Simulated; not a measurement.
**Single-point calculation of SO$_{2}$**

- system: SO$_{2}$
- method: RKS HSE06 (plane-wave form)-D4/def2-TZVPPD

The geometry comes from this level: PBE0-D4/def2-TZVP.

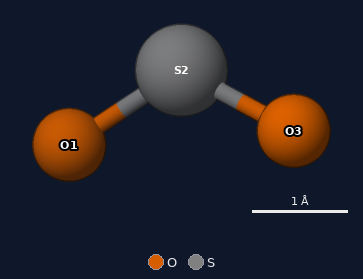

*The structure as given in the input (ball-and-stick view, seen at a tilt; atoms are numbered from 1 in the order of the input).*

**The input**
```yaml
crystal:
  periodic: [false, false, false]
  atoms:
    - {symbol: O, position_ang: [-1.234557, 0.327655, 2.220152]}
    - {symbol: S, position_ang: [0.193253, 0.248109, 2.162643]}
    - {symbol: O, position_ang: [0.815183, -1.040499, 2.191961]}
basis:
  gaussian: {orbitals: "def2-TZVPPD.json"}
hamiltonian: {xc: hse06, dispersion: d4}
```

Launch command:
```bash
dft run in.yaml --threads 4 --pin off --events-out ev --progress --plain --max-ram 9574MiB
```

**The program's output**
```
Functional definition: HSE06
  name "HSE06"
  cite "Heyd, Scuseria & Ernzerhof, J. Chem. Phys. 118, 8207 (2003) doi:10.1063/1.1564060"
  cite "Krukau, Vydrov, Izmaylov & Scuseria, J. Chem. Phys. 125, 224106 (2006) doi:10.1063/1.2404663"
  cite "Heyd & Scuseria, J. Chem. Phys. 120, 7274 (2004) doi:10.1063/1.1668634"
  cite "Ernzerhof & Perdew, J. Chem. Phys. 109, 3313 (1998) doi:10.1063/1.476928"
  cite "Perdew, Burke & Ernzerhof, Phys. Rev. Lett. 77, 3865 (1996) doi:10.1103/PhysRevLett.77.3865"
  parent pbe
  parameter a = 0.25
  parameter omega = 0.11/bohr
  # The whole range is PBE's own exchange, as in plane waves. The composition of these papers is wPBEh.
  exchange = pbe_x - a*pbe_x_sr(omega) + a*exact_x_sr(omega)
  correlation = pbe_c
724 factors; their error is unknown
47 factors; integrals over basis functions are off by at most 8.2e-5 eV
mean field evaluation 1: about -14915.3100 eV, gradient 6.8e1 eV
mean field evaluation 2: about -14888.9035 eV, gradient 1.4e2 eV
mean field evaluation 4: about -14922.7006 eV, gradient 2.4e0 eV
mean field evaluation 8: about -14922.7578 eV, gradient 1.5e-1 eV
mean field -14922.75780303 eV, -548.4012342529 hartree, gradient 6.5e-5 eV, S^2 0.000000; 0 other end points of the search recorded, 0 dependent functions left out
reference -14922.75784804 eV, -548.4012359070 hartree; 16, 16 occupied and 115, 115 virtual orbitals, 724 factors
Total energy: -14922.79086956 eV, -548.4024494254 hartree
```

**Summary**

```csv
quantity,value
outcome,converged
total energy,−14922.7909 eV
mean-field energy,−14922.7578 eV
dispersion energy,−0.0330 eV
SCF solution under orbital rotations,stable
hardware,"4 threads of AMD EPYC, 15 GiB of memory available, shared host"
peak memory,0.46 GiB
```

The run behind this (3 atoms in its input) took 0.35 s of wall time on 4 threads of AMD EPYC 9R45. The machine was shared with other jobs. The program was a development build.
